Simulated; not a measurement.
# Electron–phonon coupling in Rh

Rhodium (Rh), cubic, space group Fm3̄m (No. 225); a = 3.832 Å. Computed with PBE: phonons by linear response on 4 × 4 × 4 wavevectors.

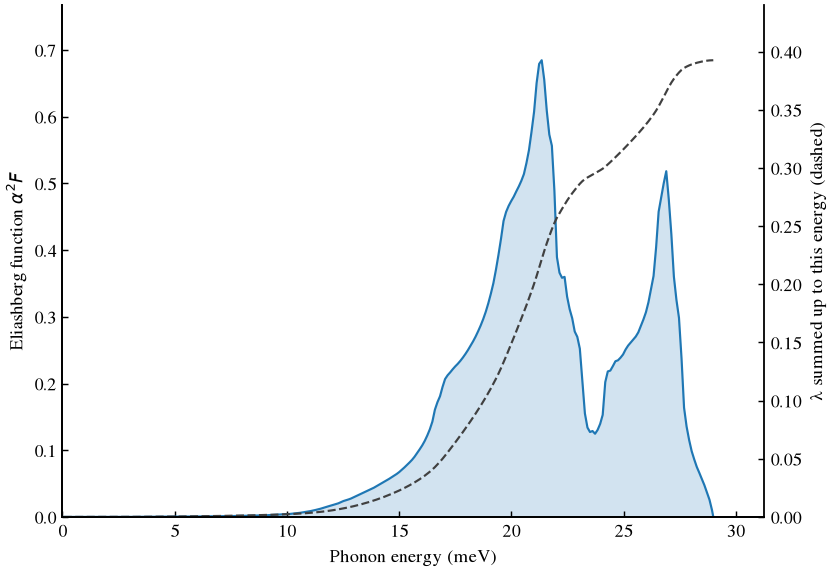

α²F counts the phonons at each energy, weighted by how strongly they scatter electrons at the Fermi level; λ is twice the integral of α²F(ω)/ω. The dashed line ends at λ = 0.39. Half of it comes from phonons under 20.9 meV. The logarithmic mean of the phonon energies, weighted by the coupling, is 20.6 meV.

Measured cost: 5.9 min on 4 threads of Arm Neoverse V2, shared host (DFPT phonons and electron-phonon coupling, PBE, Rh, 1 atom, k-mesh 16×16×16, cutoff 1197.3 eV, q-mesh 4×4×4).
